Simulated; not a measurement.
The input:

```
crystal:
  lattice:
    - [3.9266235736, 0.0, 0.0]
    - [0.0, 3.9266235736, 0.0]
    - [0.0, 0.0, 22.8532471472]
  atoms:
    - { symbol: Mn, position: [0.0, 0.0, 0.3281809343] }
    - { symbol: Pt, position: [0.5, 0.5, 0.3281809343] }
    - { symbol: Pt, position: [0.0, 0.5, 0.4140904671] }
    - { symbol: Pt, position: [0.5, 0.0, 0.4140904671] }
    - { symbol: Mn, position: [0.0, 0.0, 0.5] }
    - { symbol: Pt, position: [0.5, 0.5, 0.5] }
    - { symbol: Pt, position: [0.0, 0.5, 0.5859095329] }
    - { symbol: Pt, position: [0.5, 0.0, 0.5859095329] }
    - { symbol: Mn, position: [0.0, 0.0, 0.6718190657] }
    - { symbol: Pt, position: [0.5, 0.5, 0.6718190657] }
basis:
  ecutwfc: 420
kpoints:
  mp_grid: { grid: [9, 9, 1] }
hamiltonian:
  xc: pbe
scf:
  occupations: { method: gaussian, width: 0.1 }
output:
  forces: true
  stress: true
  eigenvalues: true
efield:
  axis: 3
  dipole_correction: true
  ramp_width: 0.04
```

Launched with:
```bash
dft run input.yaml --threads 2 --pin off --max-ram 5120MiB --backend cpu --events-out ev --progress --plain --runs-dir out
```

What does the potential across the slab give for the work function?

The work function is 5.14 eV, the same on both faces. The two vacuum levels agree, so the slab has no net dipole along its normal. The outermost atoms are 7.9 Å apart, which leaves 15.0 Å of vacuum in a cell 22.9 Å high.

The run has no spin polarisation, so a magnetic state may lie lower. The atoms aren't at rest in this cell (largest force 1.2 eV/Å), so the relaxed material can differ. Spin-orbit coupling is left out, which matters for Pt.

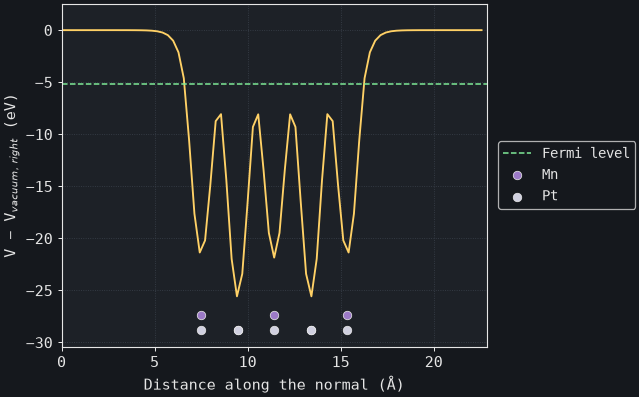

Plane-averaged electrostatic potential energy of an electron across the slab; circles at the bottom mark the heights of the atoms.

Run time: the PBE single point behind this (10 atoms in its input) needed 25 s of wall time on 2 threads of Intel Xeon Platinum 8488C (Sapphire Rapids), with a peak memory of 0.98 GiB. The host was shared with other jobs. The program was a development build.
